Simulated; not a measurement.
# Counting the atoms in a cell of In₂Pt

Damiaoite (In₂Pt) in the cubic space group Fm3̄m; a = 6.372 Å. The picture shows the structure after relaxing cell and atoms with PBEsol.

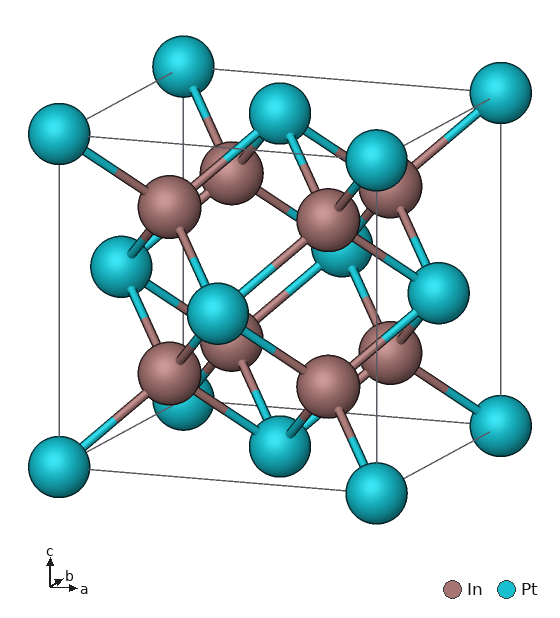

The picture shows more atoms than one cell owns: a corner is shared by eight cells, an edge by four and a face by two. That gives:

| element | place | drawn | share of each | atoms |
| --- | --- | --- | --- | --- |
| In | inside | 8 | 1 | 8 |
| Pt | at a corner | 8 | 1/8 | 1 |
| Pt | on a face | 6 | 1/2 | 3 |

So the cell holds 8 In and 4 Pt, which is four formula units of In₂Pt.

Its volume is 258.72 Å³ and the atoms in it weigh 1698.88 u, so the density is 1698.88 × 1.6605 / 258.72 = 10.90 g/cm³.

Measured cost: 7.5 s on 4 threads of Arm Neoverse V1, shared host (cell relaxation, PBEsol, In2Pt, 3 atoms, k-mesh 12×12×12, cutoff 420 eV).
